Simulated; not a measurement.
# The vacancy V_La in LiLaO2 (P2_1/c) at charge +1, part 3 of 3

How does the lattice of LiLaO2 (P2_1/c) respond to V_La at charge +1, and which states lie at the filling edge? The model is a cell of 64 host atoms with 1 La taken out.

Plane-wave PAW DFT, PBEsol and r2SCAN; relaxation and single points of a defect supercell at fixed charge in a uniform background.

So far. Step 3 (Single point on the relaxed structure): The largest moments in the atoms' spheres: O60 0.23, O45 0.21, O61 -0.16, O43 0.15, O50 0.12, O32 0.11 μB.

### Step 4. Single point on the relaxed structure, r2SCAN

Level of this step: plane-wave PAW DFT, r2SCAN; single point of a charged defect supercell on the structure relaxed with PBEsol.

r2SCAN on the same structure is run to see how far the result rests on the functional, though not on the errors that semilocal functionals share; the sampling changes too, to one point at (¼, ¼, ¼), so differences hold both changes. This run also reports how far each state near the gap is spread, and the spin density at the nuclei.

The sampling is now one point at (¼, ¼, ¼).

qp1_M2.r2scan/input.yaml

```yaml
crystal:
  checkpoint: "../qp1_M2.relax.run"
  host: checkpoint
total_charge: 1
basis:
  ecutwfc: 500
  xc_grid: 2
hamiltonian:
  xc: r2scan
kpoints:
  mp_grid: { grid: [1, 1, 1], shift: [0.25, 0.25, 0.25] }
magnetization:
  spin_polarized: true
  initial_magnetization: 2
  spin_locking: { lock_magnetization: hard }
scf:
  occupations: { method: fermi_dirac, width: 0.01 }
  max_iter: 80
output:
  forces: true
  eigenvalues: true
  charged_corrections:
    epsilon: [4.5, 4.58, 4.51]
    static_epsilon: [[20.94, 0.0, 1.74], [0.0, 19.87, 0.0], [1.74, 0.0, 23.55]]
    defect_position: [0.313469, 0.497877, 0.614032]
  eigenstates: { localisation: true }
  populations: true
  efg: {}
  band_densities: [{ bands: [v1, v1] }, { bands: [c1, c1] }]
  write_density: true
  write_potential: true
  volumetric_format: npy
checkpoint:
  write: "../qp1_M2.r2scan.run"
  compress: false
  write_wavefunctions: false
  write_every: 100000
```

Started as:

```console
$ dft run input.yaml --threads 4 --pin off --max-ram 14131MiB --backend cpu --events-out ev --progress --plain --runs-dir out
```

Numbers of over 12 decimals in the logs are rounded to 6 here.

Log:

```text
[...]
Warning: where an SCF of this run starts from atoms to list the orders of its open shells, La (sites 16, 17, 18, 19, 20, 21, 22, 23, 24, 25, 26, 27, 28, 29, 30, from 0) starts with 0.13 μB on its 4f shell, in the place of the 0.03 μB that the deck gives it: [...]
Warning: This run holds its total moment fixed (magnetization.spin_locking.lock_magnetization: hard) and mixes its density by anderson or broyden (scf.mixing.algorithm, typed or taken by auto). [...]
[...]
Crystal: 63 atoms, lattice volume = 819.245 Å³
Basis set: ecut = 500 eV, 20857 PW (Γ), exchange–correlation on 162×144×162 points (8 copies of the dense FFT grid, shifted against one another)
Bands: 266, of which v1, the nominal top of the filled ones, is band 202 counted from 1 (201 counted from 0)
Symmetry: 1 space group operations
[...]
k-points: 1
[...]
--- Band table (eV) ---
[...]
--- Löwdin populations: 63 sites ---
  site symbol       q [e]    m [muB]
     0     Li      2.2420    -0.0024
     1     Li      2.2359    -0.0036
[...]
6     Li      2.2228    -0.0015
[...]
32      O      6.7022     0.2369
[...]
38      O      6.7267     0.0486
    39      O      6.7081     0.0799
[...]
44      O      6.6765     0.3027
  [... 2 atoms left out ...]
    47      O      6.8283     0.1228
  [... 7 atoms left out ...]
    55      O      6.8748     0.0397
  [... 3 atoms left out ...]
    59      O      6.7247     0.2028
  [... 3 atoms left out ...]
  spilling = 0.004178 (of n_electrons = 404.000000)
--- Band densities, each state counted as filled ---
  window                                       electrons  max residual (eV)  cut levels
  bands: [v1, v1]                    1.000000 + 1.000000             9.3e-7           0
  bands: [c1, c1]                    1.000000 + 1.000000             6.5e-5           0
[key lines of the parts left out:]
SCF converged after 25 iterations
Magnetization: 2.0000 μB (203.0000 up, 201.0000 down)
Free energy (F): -115553.099835 eV
Fermi energy:    7.716180 (↑ 7.692827, ↓ 7.722484) eV
```

Wall time 3.1 min (4 threads of Arm Neoverse V1, shared host); peak memory 3.5 GiB; 12 min of CPU time.

Under r2SCAN at one point at (¼, ¼, ¼) the largest force component on this structure is 0.21 eV/Å, so it isn't at rest in these settings.

Under r2SCAN at one point at (¼, ¼, ¼), the highest filled state is spin down, spread over 27 of 63 atoms, and the lowest empty one, 0.11 eV above it, is spin up, spread over 15 of 63 atoms.

The largest moments in the atoms' spheres: O45 0.26, O61 0.22, O33 0.20, O43 -0.19, O50 0.17, O60 0.17 μB.

Contact couplings A = (2/3) μ0 ge μB gN μN ρs / (2S h), for each element's most abundant magnetic isotope:

```
atom  isotope  distance from the centre (Å)  contact spin density (e/Å³)  A (MHz)
La29    139La                          3.53                        0.472     22.3
La21    139La                          3.81                       -0.298    -14.0
 O45      17O                          2.66                        0.269    -12.1
 O61      17O                          4.79                        0.249    -11.2
La31    139La                          4.90                        0.210      9.9
```

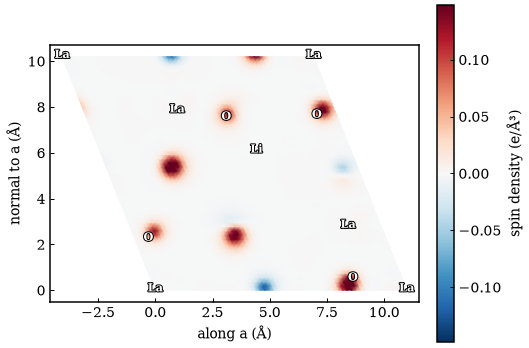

Spin density in the ac plane at fractional y = 0.498, through the centre, with atoms of Li and La and O within 0.45 Å of it.

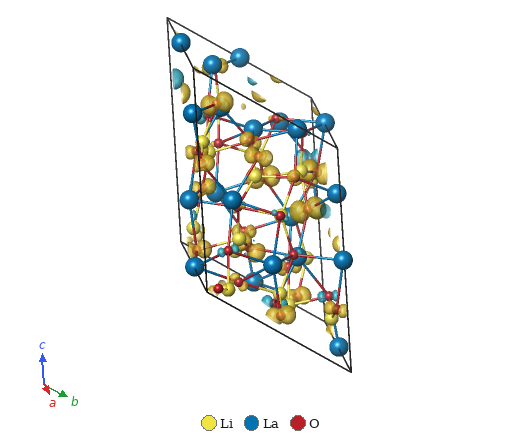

Surfaces of spin density = ±0.054 e/Å³, which hold about 50 % of the integral of its size. The two colours are the two signs. Bonds to atoms that aren't drawn are left out.

From the caveats of place-levels on the PBEsol run of this state at a 2×2×2 shifted mesh, each cut to its opening words:

- charge +1 (2 μB): it parts from the run at its places by a charge that spreads by about 4 Å along one vector (1.4 Å or more is wide), by its potential at epsilon [4.5, 4.58, [...]
- charge +1 (2 μB): a band-filling correction moves a carrier to the host's band edge, which changes its energy by -0.224 eV
- charge +1 (2 μB): its displacements don't fall off away from the defect: farther atoms stand 0.052 Å off the host's places
- charge +1 (2 μB): its moments are held at its close (magnetization.spin_locking), by a field of 0.004 eV a Bohr magneton, and its energy and levels are of the state that this [...]

### Step 5. Results

- charge: +1
- total moment: 2.00 μB, locked in the input
- energy gained in the first finished relaxation of this state as set up: 2.29 eV, from the randomly displaced start
- largest displacement from the ideal sites (PBEsol): 1.04 Å
- atoms nearest to the centre (PBEsol): Li 1.71, O 2.61, O 2.62, O 2.66, O 2.69, O 2.69, Li 2.71 Å
- states at the filling edge (PBEsol, 2×2×2 shifted mesh): filled in part
- largest moment in an atom's sphere (PBEsol, 2×2×2 shifted mesh): 0.23 μB on O60
- highest filled state at the first k-point (r2SCAN, one point at (¼, ¼, ¼)): spin down, spread over 27 of 63 atoms
- lowest empty state at the first k-point (r2SCAN, one point at (¼, ¼, ¼)): 0.11 eV above it, spin up, spread over 15 of 63 atoms
- largest moment in an atom's sphere (r2SCAN, one point at (¼, ¼, ¼)): 0.26 μB on O45

At charge +1 the cell relaxes by 2.29 eV from its start (a figure that depends in part on that start) in its first finished relaxation; after the last one (PBEsol) atoms stand up to 1.04 Å from the ideal sites; at the first k-point (r2SCAN, one point at (¼, ¼, ¼)) the highest filled state is spread over 27 of 63 atoms and the lowest empty one lies 0.11 eV above it. place-levels (PBEsol) holds charge +1 at 2 μB (lowest) and 0 μB (0.06 eV over the lowest), and puts (+1/0) at 0.00 eV (with band filling) above the valence top, with a gap of 3.74 eV. The energy fell by 2.288 eV from the randomly displaced start; against the sites as typed, Li7 ends farthest off, by 1.04 Å, once the mean shift is taken out. Under PBEsol at a 2×2×2 shifted mesh the largest force component on this structure is 0.10 eV/Å, so it isn't at rest in these settings. Against a neutral run at the same places, place-levels reads the difference in charge as wide (4.04 Å where it is widest against the cell, wide from 1.45 Å); the carrier so read can be that of either run. Under PBEsol at a 2×2×2 shifted mesh, some levels at the filling edge are filled in part, under a smearing of 0.01 eV. Under PBEsol at a 2×2×2 shifted mesh, the place-levels run that reads this state adds a band-filling term of -0.22 eV, which it does where it finds carriers beyond a band edge of the host. Under PBEsol the spin or a carrier reads as spread out; as far as it is, those hyperfine couplings shrink as the cell grows and aren't those of a centre alone. Under r2SCAN at one point at (¼, ¼, ¼), the place-levels run that reads this state adds a band-filling term of -0.08 eV, which it does where it finds carriers beyond a band edge of the host. What this leaves open (PBEsol results): PBEsol makes the gap too small and tends to spread out bound carriers; spin–orbit coupling, which can matter with heavy atoms, is left out; force components of up to 0.10 eV/Å remain in a run at the final settings.

[Logs are printed without paths, hosts, clocks, repeated set-up lines and the standing remarks that a program may print on its own settings, such as how far it seeks lower states.]

[Hosts, paths, dates, database ids (printed as entryN), source tags and the programs' standing remarks are cut or masked in the printed files.]

[A defect's name tells the site on which it was built; relaxed atoms can leave that site.]

[For some hosts the program warned that the k-mesh of the response run may be too coarse for force constants and the static dielectric constant; such warnings are not shown here.]
